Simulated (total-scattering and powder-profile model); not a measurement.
# Distances between atoms in Eu₂O₃: the function G(r)

Eu₂O₃ in the trigonal space group P3̄m1; a = 3.788 Å and c = 5.821 Å (computed by DFT). Total scattering of X-rays by this structure would give the G(r) below, computed and cut at Q = 25 Å⁻¹.

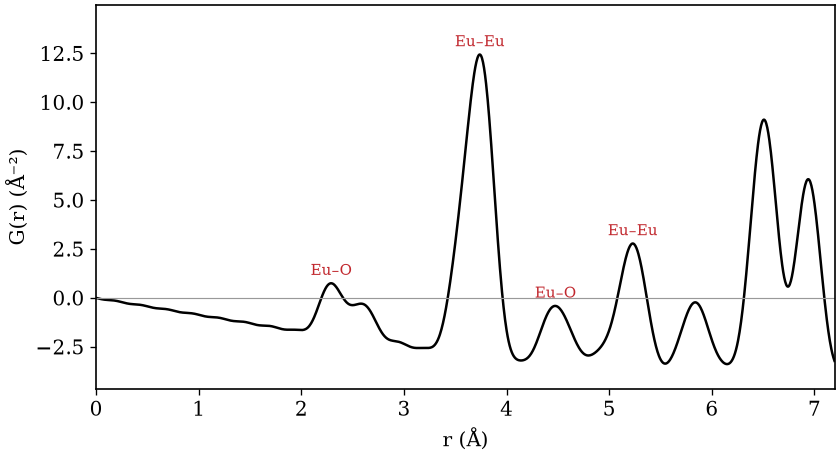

Eu–O pairs make the first peak, at 2.29 Å. In the structure Eu has four O neighbours at 2.27 to 2.38 Å. Eu–O pairs at 2.60 Å lie under the same peak or beside it. Next come O–O pairs at 2.81 Å. With X-rays a pair counts by the product of its electrons: Eu–Eu weighs 62 times as much as O–O. Below the first distance there are no pairs, so G(r) falls along −4πρ₀r, here with ρ₀ = 0.069 atoms/Å³; the ripples on that line and between the peaks come from the cut at Q = 25 Å⁻¹.

```
 pair  distance (Å)  neighbours per first atom
 Eu–O  2.27 to 2.38                          4
 Eu–O          2.60                          3
  O–O          2.81                          2
  O–O          2.98                          4
 Eu–O          3.44                          1
Eu–Eu          3.57                          3
Eu–Eu  3.71 to 3.79                          9
```
